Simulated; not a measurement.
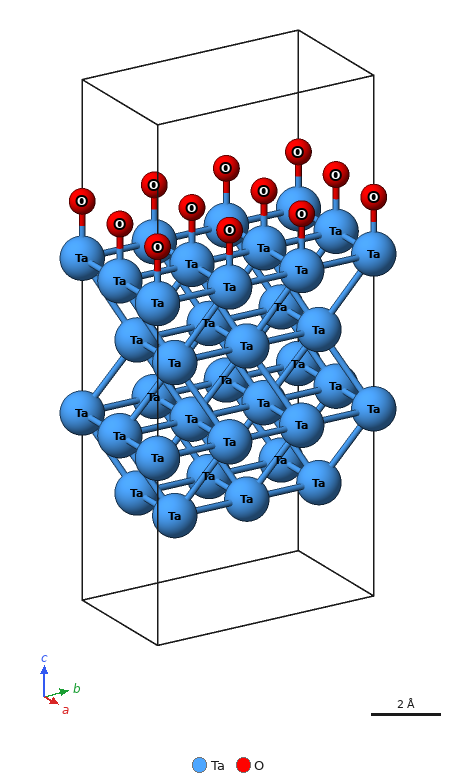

**Figure 1.** The structure (ball-and-stick view of the 2 × 3 repeat of the cell, with the vacuum cut short, seen slightly off an axis).

## Run report: Ta4O, single-point calculation

The run: single-point calculation of Ta4O (slab, 5 atoms in the cell). Method and program: DFT, PBEsol, plane waves, PAW, Ueff = 5 eV on Ta d, no spin polarisation.

The structure derives from an entry of the Crystallography Open Database.

Input file
```yaml
crystal:
  lattice:
    - [2.8410132458, 0.0, 0.0]
    - [-0.9470044153, 2.6785329754, 0.0]
    - [0.0, 0.0, 25.9590328047]
  atoms:
    - { symbol: Ta, position: [0.5, 0.5, 0.3274390099] }
    - { symbol: Ta, position: [0.0, 0.0, 0.416798179] }
    - { symbol: Ta, position: [0.5, 0.5, 0.505303849] }
    - { symbol: Ta, position: [0.0, 0.0, 0.5967048499] }
    - { symbol: O, position: [0.0, 0.0, 0.6627015676] }
basis:
  ecutwfc: "400 eV"
kpoints:
  mp_grid: { grid: [11, 11, 1] }
hamiltonian:
  xc: pbesol
  hubbard: { sites: [{ species: Ta, l: d, u_eff: 5.0 }], double_counting: amf }
scf:
  occupations: { method: gaussian, width: 0.1 }
  mixing: { preconditioner: local_kerker }
output:
  forces: true
  eigenvalues: true
efield:
  axis: 3
  dipole_correction: true
  ramp_width: 0.04
```

Machine: 2 threads of Arm Neoverse V2, 24 GiB of memory available, shared host.

Run as:
```bash
dft run input.yaml --threads 2 --pin off --max-ram 5120MiB --backend cpu --events-out ev --progress --plain --runs-dir out
```

Log
```
Warning: basis.ecutwfc = 400 eV is below the records' recommended 420 eV, and the density's cutoff is lower with it unless basis.ecutrho_ratio is high enough to keep the records' density cutoff: compare with a run at a higher cutoff
Ta: projections on atomic orbitals take those of the free atom [Kr 4d10 4f14] 5s2 5p6 5d3 6s2, of charge +0.00 (hamiltonian.pseudopotentials.projection_atoms); the dataset's partial waves leave at most 6.0e-5 of an orbital's norm unspanned inside its sphere
O: projections on atomic orbitals take those of the free atom [He] 2s2 2p4, of charge +0.00 (hamiltonian.pseudopotentials.projection_atoms); the dataset's partial waves leave at most 1.9e-8 of an orbital's norm unspanned inside its sphere
Engine: dft, aarch64-unknown-linux-gnu
Pseudopotentials: kind: paw
Pseudopotential: Ta, paw, valence charge 13, recommended cutoff 420 eV (normal), Ta.paw
Pseudopotential: O, paw, valence charge 6, recommended cutoff 420 eV (normal), O.paw
Functional definition: PBEsol
  exchange = pbesol_x
  correlation = pbesol_c
Crystal: 5 atoms, lattice volume = 197.542 Å³
Basis set: ecut = 400 eV, 3623 PW (Γ), exchange–correlation on 40×40×360 points (8 copies of the dense FFT grid, shifted against one another)
Bands: 35, of which v1, the nominal top of the filled ones, is band 29 counted from 1 (28 counted from 0)
Symmetry: 4 space group operations
Space group: Cmm2 (ITA 35), of the structure as read, at distance tolerance 5.8e-5 Å
k-points: 36 of 121
Non-local potential: Ta, projectors of the file, l = 0: 3, l = 1: 2, l = 2: 2, l = 3: 1
Non-local potential: O, projectors of the file, l = 0: 2, l = 1: 2, l = 2: 1
PAW form: soft (Blöchl's): semilocal exchange-correlation on the pseudo side does not see the compensation charge
PAW frozen core: Ta, regenerated for the run's functional, and the local potential with it (the file was generated under x = pbe(κ = 0.804, μ = 0.2195149727645171), c = pbe(β = 0.06672455060314922))
PAW frozen core: O, regenerated for the run's functional, and the local potential with it (the file was generated under x = pbe(κ = 0.804, μ = 0.2195149727645171), c = pbe(β = 0.06672455060314922))
PAW one-centre angular grid: Ta, 590 points (default); XC on 64 Gauss nodes
PAW one-centre angular grid: O, 110 points (default); XC on 64 Gauss nodes
Initial density: superposition of atomic densities (neutral atoms: chi_scale 0, normalization atom)
Initial wavefunctions: pseudopotential atomic-orbital guess
Functional: x = pbesol(κ = 0.804, μ = 0.12345679012345678), c = pbesol(β = 0.046)
SCF iter   1: F=—  HF=-39787.438077 eV  |F-HF|=—  |Δ(HF+E_count)|=         —  Δρ=6.38e-2  dr2=5.57e1  ethr=3.10e-3  p=-0.000 e·Å  D=-1.94e-6 V/Å  ΔV_dip=0.00 eV  dr2_dipole=2.45e1  V_vac-E_F(+/−)=8.07/8.07 eV  ⟨swp⟩=8.1  Hψ=6321  notcnv=0
efield: sawtooth ramp at fractional position 0.9751 (placed from the atoms, in the widest stretch of the axis that holds none; the zero of the levels goes with the place), width 0.0400; the density the first Hamiltonian is built on has a dipole p = -0.000 e·Å; the dipole correction subtracts the counter field D = -1.94e-6 V/Å, which shifts the + side's vacuum level by +0.00 eV against the − side's; the planar-averaged density in the ramp window peaks in size at 4.8e-6 e/Å³
SCF iter   2: F=—  HF=-40384.517500 eV  |F-HF|=—  |Δ(HF+E_count)|=    5.97e2  Δρ=3.89e-1  dr2=1.52e4  ethr=3.10e-3  p=-3.659 e·Å  D=-3.35e0 V/Å  ΔV_dip=87.00 eV  dr2_dipole=1.65e4  V_vac-E_F(+/−)=70.85/-15.81 eV  ⟨swp⟩=35.2  Hψ=33063  notcnv=4  defer=165  κ⁻¹=1.0e0(r=1)
SCF iter   3: F=—  HF=-39789.569785 eV  |F-HF|=—  |Δ(HF+E_count)|=    5.95e2  Δρ=5.40e-2  dr2=2.38e2  ethr=3.10e-3  p=0.430 e·Å  D=3.94e-1 V/Å  ΔV_dip=-10.23 eV  dr2_dipole=1.45e2  V_vac-E_F(+/−)=-2.24/7.88 eV  ⟨swp⟩=18.8  Hψ=16001  notcnv=0  defer=53  κ⁻¹=1.3e-3(r=2)
SCF iter   4: F=—  HF=-39787.279838 eV  |F-HF|=—  |Δ(HF+E_count)|=    2.29e0  Δρ=4.99e-2  dr2=5.67e1  ethr=3.10e-3  p=0.282 e·Å  D=2.58e-1 V/Å  ΔV_dip=-6.71 eV  dr2_dipole=1.25e1  V_vac-E_F(+/−)=14.07/20.79 eV  ⟨swp⟩=12.2  Hψ=6737  notcnv=0  defer=86  κ⁻¹=1.6e-4(r=3)
SCF iter   5: F=—  HF=-39786.496154 eV  |F-HF|=—  |Δ(HF+E_count)|=   7.84e-1  Δρ=3.18e-2  dr2=6.22e1  ethr=3.10e-3  p=0.192 e·Å  D=1.76e-1 V/Å  ΔV_dip=-4.56 eV  dr2_dipole=1.80e1  V_vac-E_F(+/−)=14.05/18.58 eV  ⟨swp⟩=8.4  Hψ=3395  notcnv=0  defer=61  κ⁻¹=1.5e-4(r=4)
SCF iter   6: F=—  HF=-39786.955829 eV  |F-HF|=—  |Δ(HF+E_count)|=   4.60e-1  Δρ=3.76e-2  dr2=1.11e2  ethr=3.10e-3  p=0.057 e·Å  D=5.23e-2 V/Å  ΔV_dip=-1.36 eV  dr2_dipole=4.35e1  V_vac-E_F(+/−)=14.28/15.61 eV  ⟨swp⟩=5.8  Hψ=2347  notcnv=0  defer=62  κ⁻¹=9.8e-7(r=5)
SCF iter   7: F=—  HF=-39786.055285 eV  |F-HF|=—  |Δ(HF+E_count)|=   9.01e-1  Δρ=3.37e-2  dr2=9.19e1  ethr=3.10e-3  p=-0.201 e·Å  D=-1.84e-1 V/Å  ΔV_dip=4.78 eV  dr2_dipole=3.96e1  V_vac-E_F(+/−)=13.02/8.23 eV  ⟨swp⟩=4.6  Hψ=2004  notcnv=0  defer=47  κ⁻¹=3.2e-7(r=6)
SCF iter   8: F=—  HF=-39788.772021 eV  |F-HF|=—  |Δ(HF+E_count)|=    2.72e0  Δρ=3.47e-2  dr2=1.81e2  ethr=3.10e-3  p=-0.739 e·Å  D=-6.77e-1 V/Å  ΔV_dip=17.57 eV  dr2_dipole=2.14e2  V_vac-E_F(+/−)=11.06/-6.44 eV  ⟨swp⟩=9.2  Hψ=4855  notcnv=0  defer=48  κ⁻¹=3.1e-7(r=7)
SCF iter   9: F=—  HF=-39790.846491 eV  |F-HF|=—  |Δ(HF+E_count)|=    2.07e0  Δρ=4.03e-2  dr2=2.83e2  ethr=3.10e-3  p=-0.764 e·Å  D=-7.00e-1 V/Å  ΔV_dip=18.16 eV  dr2_dipole=3.06e2  V_vac-E_F(+/−)=10.60/-7.50 eV  ⟨swp⟩=5.4  Hψ=2211  notcnv=0  defer=29  κ⁻¹=3.0e-7(r=8)
SCF iter  10: F=—  HF=-39800.615391 eV  |F-HF|=—  |Δ(HF+E_count)|=    9.77e0  Δρ=6.68e-2  dr2=8.54e2  ethr=3.10e-3  p=-0.913 e·Å  D=-8.37e-1 V/Å  ΔV_dip=21.72 eV  dr2_dipole=8.81e2  V_vac-E_F(+/−)=10.86/-10.69 eV  ⟨swp⟩=8.3  Hψ=4245  notcnv=0  defer=17  κ⁻¹=4.2e-7(r=8)
SCF iter  11: F=—  HF=-39784.515489 eV  |F-HF|=—  |Δ(HF+E_count)|=    1.61e1  Δρ=1.49e-2  dr2=9.34e0  ethr=3.10e-3  p=-0.244 e·Å  D=-2.23e-1 V/Å  ΔV_dip=5.80 eV  dr2_dipole=3.07e0  V_vac-E_F(+/−)=8.30/2.47 eV  ⟨swp⟩=11.4  Hψ=5023  notcnv=0  defer=42  κ⁻¹=6.2e-6(r=8)
SCF iter  12: F=—  HF=-39784.606029 eV  |F-HF|=—  |Δ(HF+E_count)|=   9.05e-2  Δρ=8.11e-3  dr2=3.00e0  ethr=3.10e-3  p=0.042 e·Å  D=3.88e-2 V/Å  ΔV_dip=-1.01 eV  dr2_dipole=1.95e0  V_vac-E_F(+/−)=9.61/10.56 eV  ⟨swp⟩=6.5  Hψ=2494  notcnv=0  defer=45  κ⁻¹=7.5e-6(r=8)
SCF iter  13: F=—  HF=-39784.511103 eV  |F-HF|=—  |Δ(HF+E_count)|=   9.49e-2  Δρ=4.68e-3  dr2=3.21e-1  ethr=3.10e-3  p=-0.037 e·Å  D=-3.38e-2 V/Å  ΔV_dip=0.88 eV  dr2_dipole=7.24e-3  V_vac-E_F(+/−)=9.43/8.52 eV  ⟨swp⟩=4.1  Hψ=1604  notcnv=0  defer=50  κ⁻¹=7.5e-6(r=8)
SCF iter  14: F=—  HF=-39784.554715 eV  |F-HF|=—  |Δ(HF+E_count)|=   4.36e-2  Δρ=3.80e-3  dr2=2.28e-1  ethr=5.54e-4  p=0.013 e·Å  D=1.18e-2 V/Å  ΔV_dip=-0.31 eV  dr2_dipole=2.32e-1  V_vac-E_F(+/−)=9.17/9.48 eV  ⟨swp⟩=3.8  Hψ=2017  notcnv=0  defer=37  κ⁻¹=7.7e-6(r=8)
SCF iter  15: F=—  HF=-39784.570784 eV  |F-HF|=—  |Δ(HF+E_count)|=   1.61e-2  Δρ=2.28e-3  dr2=1.41e-1  ethr=3.93e-4  p=0.036 e·Å  D=3.33e-2 V/Å  ΔV_dip=-0.86 eV  dr2_dipole=1.55e-1  V_vac-E_F(+/−)=8.95/9.83 eV  ⟨swp⟩=2.3  Hψ=1479  notcnv=0  defer=34  κ⁻¹=3.4e-6(r=8)
SCF iter  16: F=—  HF=-39784.524512 eV  |F-HF|=—  |Δ(HF+E_count)|=   4.63e-2  Δρ=2.45e-3  dr2=3.24e-1  ethr=2.43e-4  p=-0.019 e·Å  D=-1.77e-2 V/Å  ΔV_dip=0.46 eV  dr2_dipole=2.97e-1  V_vac-E_F(+/−)=8.60/8.17 eV  ⟨swp⟩=2.8  Hψ=1550  notcnv=0  defer=31  κ⁻¹=4.8e-7(r=8)
SCF iter  17: F=—  HF=-39784.499714 eV  |F-HF|=—  |Δ(HF+E_count)|=   2.48e-2  Δρ=2.33e-3  dr2=3.52e-1  ethr=2.43e-4  p=-0.114 e·Å  D=-1.04e-1 V/Å  ΔV_dip=2.71 eV  dr2_dipole=2.06e-1  V_vac-E_F(+/−)=8.45/5.76 eV  ⟨swp⟩=2.9  Hψ=1590  notcnv=0  defer=28  κ⁻¹=8.1e-8(r=8)
SCF iter  18: F=—  HF=-39784.499995 eV  |F-HF|=—  |Δ(HF+E_count)|=   2.81e-4  Δρ=1.50e-3  dr2=1.87e-1  ethr=2.43e-4  p=-0.129 e·Å  D=-1.18e-1 V/Å  ΔV_dip=3.07 eV  dr2_dipole=1.13e-1  V_vac-E_F(+/−)=8.63/5.57 eV  ⟨swp⟩=1.2  Hψ=1253  notcnv=0  defer=24  κ⁻¹=6.9e-8(r=8)
SCF iter  19: F=—  HF=-39784.502806 eV  |F-HF|=—  |Δ(HF+E_count)|=   2.81e-3  Δρ=4.59e-4  dr2=5.46e-3  ethr=2.43e-4  p=-0.187 e·Å  D=-1.71e-1 V/Å  ΔV_dip=4.44 eV  dr2_dipole=5.71e-5  V_vac-E_F(+/−)=8.59/4.17 eV  ⟨swp⟩=2.2  Hψ=1412  notcnv=0  defer=25  κ⁻¹=1.4e-5(r=8)
SCF iter  20: F=—  HF=-39784.501563 eV  |F-HF|=—  |Δ(HF+E_count)|=   1.24e-3  Δρ=4.06e-4  dr2=7.08e-3  ethr=9.41e-6  p=-0.162 e·Å  D=-1.48e-1 V/Å  ΔV_dip=3.84 eV  dr2_dipole=3.31e-3  V_vac-E_F(+/−)=8.57/4.74 eV  ⟨swp⟩=2.5  Hψ=1801  notcnv=0  defer=25  κ⁻¹=1.3e-5(r=8)
SCF iter  21: F=—  HF=-39784.502140 eV  |F-HF|=—  |Δ(HF+E_count)|=   5.77e-4  Δρ=1.91e-4  dr2=4.08e-4  ethr=9.41e-6  p=-0.161 e·Å  D=-1.48e-1 V/Å  ΔV_dip=3.84 eV  dr2_dipole=1.84e-4  V_vac-E_F(+/−)=8.55/4.72 eV  ⟨swp⟩=1.2  Hψ=1263  notcnv=0  defer=24  κ⁻¹=3.1e-5(r=8)
SCF iter  22: F=—  HF=-39784.502308 eV  |F-HF|=—  |Δ(HF+E_count)|=   1.68e-4  Δρ=1.41e-4  dr2=7.97e-5  ethr=7.03e-7  p=-0.159 e·Å  D=-1.46e-1 V/Å  ΔV_dip=3.79 eV  dr2_dipole=1.26e-5  V_vac-E_F(+/−)=8.51/4.73 eV  ⟨swp⟩=2.7  Hψ=1750  notcnv=0  defer=24  κ⁻¹=3.1e-5(r=8)
SCF iter  23: F=—  HF=-39784.502413 eV  |F-HF|=—  |Δ(HF+E_count)|=   1.05e-4  Δρ=1.37e-4  dr2=4.10e-4  ethr=1.37e-7  p=-0.159 e·Å  D=-1.46e-1 V/Å  ΔV_dip=3.78 eV  dr2_dipole=1.92e-4  V_vac-E_F(+/−)=8.51/4.74 eV  ⟨swp⟩=2.2  Hψ=1595  notcnv=0  defer=24  κ⁻¹=9.6e-6(r=8)
SCF iter  24: F=—  HF=-39784.502489 eV  |F-HF|=—  |Δ(HF+E_count)|=   7.65e-5  Δρ=7.18e-5  dr2=1.45e-4  ethr=1.37e-7  p=-0.159 e·Å  D=-1.45e-1 V/Å  ΔV_dip=3.78 eV  dr2_dipole=6.56e-5  V_vac-E_F(+/−)=8.51/4.73 eV  ⟨swp⟩=4.1  Hψ=2627  notcnv=0  defer=24  κ⁻¹=2.5e-6(r=8)
SCF iter  25: F=—  HF=-39784.502511 eV  |F-HF|=—  |Δ(HF+E_count)|=   2.15e-5  Δρ=4.90e-5  dr2=1.52e-4  ethr=1.37e-7  p=-0.159 e·Å  D=-1.46e-1 V/Å  ΔV_dip=3.78 eV  dr2_dipole=6.77e-5  V_vac-E_F(+/−)=8.51/4.73 eV  ⟨swp⟩=2.1  Hψ=1486  notcnv=0  defer=24  κ⁻¹=5.9e-6(r=8)
SCF iter  26: F=—  HF=-39784.502512 eV  |F-HF|=—  |Δ(HF+E_count)|=   1.28e-6  Δρ=2.99e-5  dr2=3.98e-5  ethr=1.37e-7  p=-0.159 e·Å  D=-1.46e-1 V/Å  ΔV_dip=3.79 eV  dr2_dipole=1.93e-5  V_vac-E_F(+/−)=8.52/4.73 eV  ⟨swp⟩=1.4  Hψ=1286  notcnv=0  defer=24  κ⁻¹=2.6e-6(r=8)
SCF iter  27: F=—  HF=-39784.502512 eV  |F-HF|=—  |Δ(HF+E_count)|=   1.65e-7  Δρ=1.36e-5  dr2=4.32e-6  ethr=6.85e-8  p=-0.159 e·Å  D=-1.46e-1 V/Å  ΔV_dip=3.78 eV  dr2_dipole=1.94e-6  V_vac-E_F(+/−)=8.52/4.73 eV  ⟨swp⟩=1.9  Hψ=1504  notcnv=0  defer=24  κ⁻¹=1.1e-5(r=8)
SCF iter  28: F=—  HF=-39784.502512 eV  |F-HF|=—  |Δ(HF+E_count)|=   3.60e-8  Δρ=9.12e-6  dr2=1.56e-7  ethr=7.45e-9  p=-0.159 e·Å  D=-1.46e-1 V/Å  ΔV_dip=3.79 eV  dr2_dipole=2.39e-8  V_vac-E_F(+/−)=8.52/4.73 eV  ⟨swp⟩=2.1  Hψ=1656  notcnv=0  defer=24  κ⁻¹=4.4e-6(r=8)
SCF iter  29: F=—  HF=-39784.502513 eV  |F-HF|=—  |Δ(HF+E_count)|=   4.16e-7  Δρ=4.95e-6  dr2=1.03e-7  ethr=1.72e-10  p=-0.159 e·Å  D=-1.46e-1 V/Å  ΔV_dip=3.79 eV  dr2_dipole=2.97e-8  V_vac-E_F(+/−)=8.52/4.73 eV  ⟨swp⟩=23.7  Hψ=11032  notcnv=0  κ⁻¹=8.4e-6(r=8)
SCF iter  30: F=—  HF=-39784.502513 eV  |F-HF|=—  |Δ(HF+E_count)|=   3.45e-7  Δρ=3.34e-6  dr2=4.67e-7  ethr=1.72e-10  p=-0.159 e·Å  D=-1.46e-1 V/Å  ΔV_dip=3.79 eV  dr2_dipole=1.85e-7  V_vac-E_F(+/−)=8.52/4.73 eV  ⟨swp⟩=5.6  Hψ=4421  notcnv=0  κ⁻¹=4.8e-6(r=8)
SCF iter  31: F=-39784.502513 eV  HF=-39784.502513 eV  |F-HF|=1.16e-8  |Δ(HF+E_count)|=   8.61e-8  Δρ=1.84e-6  dr2=7.66e-8  ethr=1.72e-10  p=-0.159 e·Å  D=-1.46e-1 V/Å  ΔV_dip=3.79 eV  dr2_dipole=2.39e-8  V_vac-E_F(+/−)=8.52/4.73 eV  ⟨swp⟩=3.7  Hψ=4366  notcnv=0
SCF 1 converged in 31 iterations: F = -39784.502513 eV  dr2 = 7.66e-8
  greatest PAW one-centre occupation: 1.000 electrons in one spin orbital (limit 2), on the Ta atom at site 3 (counted from 0), in its partial waves of l = 0
```

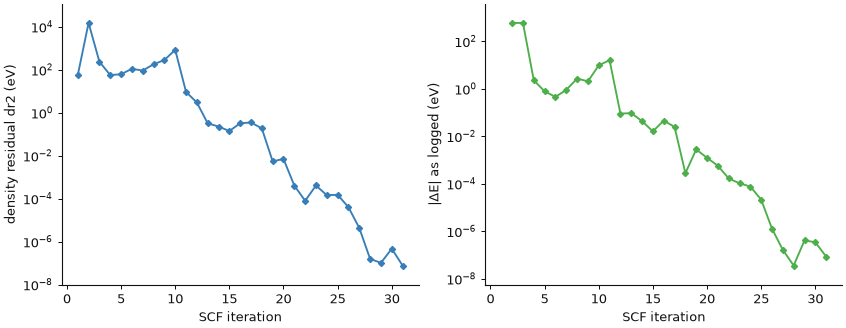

**Figure 2.** Convergence of the self-consistent field: density residual dr2 and size of the energy change against the SCF iteration. The residual falls unevenly and jumps up by a factor of two or more 5 times on the way down.

```
SCF converged after 31 iterations
Stability not checked: this state was not tested for a lower state beside it, because the mixer in use, unlike msr1, does not test its closes by its own steps (another_mixer; see scf.mixing.algorithm and scf.lower_state_search)
Free energy (F): -39784.502513 eV
Harris-Foulkes:  -39784.502513 eV  (|F-HF|=1.16e-8)
Internal energy: -39784.475175 eV  (E = F + TS)
E sigma→0 (E₀):  -39784.488844 eV
Entropy (-TS):   -0.027338 eV (-5.468 meV/atom)
Fermi energy:    2.996467 eV
Dipole field:    D = -0.146066 V/Å  (p = -0.159458 e·Å, saw-weighted, corrected)
Work function:   Φ+ = 8.5205 eV   Φ− = 4.7288 eV
Levels:          The Fermi level and band energies are counted from a zero that moves with the ramp; work functions are not
--- Per-component energies (eV) ---
  E_band       = -1256.733171
  E_kinetic    = 1637.188885
  E_local      = -65863.823436  (includes V_loc(G=0)·N_el)
  E_nonlocal   = 122.338360
  E_hartree    = 32126.589213
  E_xc         = -937.776946
  E_vxc        = -904.639987  (∫ρ·V_xc dr)
  E_hubbard    = -0.530092  (on-site DFT+U / exact-exchange correction)
  E_vhub       = -1.060189  (the Hubbard potential's part of the band-sum identity)
  E_paw        = -33243.164836  (= ΣΔE_a)
  E_vpaw       = -497.129558  (= ΣTr[D̂ρ^β])
  E_aug_tail   = 0.003219  (compensation charges beyond the density's cutoff)
  E_efield     = 0.011646  (sawtooth field / dipole correction)
  E_vefield    = -2.769975  (∫n·V_field dr)
  E_ewald      = 26373.798937
  E_core_change = 0.889874  (= ΣΔE_core)
  E_smearing   = -0.027338  (= −TS)
  E_closure    = 0.000000  (closes the sum)
  Σ components = -39784.502513   (vs F -39784.502513, Δ=0.00e0)
DFT+U double counting: amf (around mean field; hamiltonian.hubbard.double_counting)
--- Forces (eV/Å), atoms counted from 1 ---
  atom   1  Ta     0.00000000     0.00000000     0.39657434
  atom   2  Ta    -0.00000000     0.00000000    -0.61082889
  atom   3  Ta     0.00000000     0.00000000     0.08550115
  atom   4  Ta     0.00000000     0.00000000     0.30116048
  atom   5  O      0.00000000    -0.00000000    -0.17233820
  max |Σ_I F_I| component: 6.89e-5 eV/Å
--- Band table (eV; the first three rows and the last of 36) ---
  k-point 0: bands = ["-64.3967", "-64.0552", "-63.8440", "-63.8384", "-31.3288", "-31.2024", "-30.7470", "-30.4911", "-30.3538", "-30.2621", "-30.1740", "-30.0331", "-29.9302", "-29.8862", "-29.8625", "-29.8376", "-13.7862", "-4.5412", "-3.2505", "-1.9354", "-1.5746", "-0.0347", "1.1586", "1.3521", "1.5682", "1.7892", "2.2654", "2.7929", "3.0670", "3.3552", "3.4787", "4.0592", "4.4191", "5.9283", "6.3840"]
  k-point 1: bands = ["-64.3928", "-64.0492", "-63.8387", "-63.8339", "-31.3059", "-31.1939", "-30.7618", "-30.5304", "-30.3910", "-30.2995", "-30.1856", "-30.0551", "-29.9809", "-29.9261", "-29.8903", "-29.8741", "-13.7521", "-4.2730", "-3.0038", "-1.6712", "-1.3157", "0.0044", "1.1350", "1.2145", "1.6083", "1.6780", "2.3058", "2.6643", "3.0355", "3.1817", "3.4756", "4.0645", "4.3511", "6.0263", "6.2263"]
  k-point 2: bands = ["-64.3825", "-64.0337", "-63.8253", "-63.8222", "-31.2439", "-31.1743", "-30.8247", "-30.6683", "-30.4990", "-30.3541", "-30.2748", "-30.1624", "-30.1103", "-30.0048", "-29.9202", "-29.9063", "-13.6601", "-3.5414", "-2.3812", "-1.0483", "-0.7275", "0.1173", "0.5202", "1.3536", "1.5650", "1.7652", "2.2066", "2.4459", "2.6662", "2.7581", "3.3840", "4.2608", "4.7374", "6.1502", "6.1690"]
  k-point 35: bands = ["-64.2950", "-63.9459", "-63.7370", "-63.7302", "-31.3152", "-31.0453", "-31.0301", "-30.9710", "-30.9251", "-30.8872", "-30.7955", "-30.7798", "-30.5763", "-30.4620", "-30.3446", "-30.1183", "-13.1186", "-1.3738", "-1.2510", "-0.4547", "-0.2171", "0.0041", "0.2268", "0.2410", "0.8275", "1.2516", "1.8293", "2.9544", "3.7858", "4.8875", "5.3933", "6.1295", "6.1673", "7.0127", "7.9281"]
Occupation matrices written to [file]
```

Summary

| quantity | value |
| --- | --- |
| outcome | converged |
| electrons treated | 58 |
| free energy | −39784.5025 eV |
| Fermi energy | 2.996 eV |
| gap on the k-point mesh | none (metallic) |
| largest force (length of the vector) | 0.611 eV/Å |
| wall time | 46 s (CPU time 90 s) |
| peak memory | 0.56 GiB |

Remarks

Settings chosen away from the usual ones: scf.mixing.preconditioner set to local_kerker; hamiltonian.hubbard set to {"sites": [{"species": "Ta", "l": "d", "u_eff": 5.0}], "double_counting": "amf"}; basis.ecutwfc set to 400 eV (from 420). These settings are looser than, or depart from, a standard set-up, so the numbers are not reference values for this system. Notes on the run: the cutoff is below the recommended one. Spin–orbit coupling is left out, which matters for Ta.
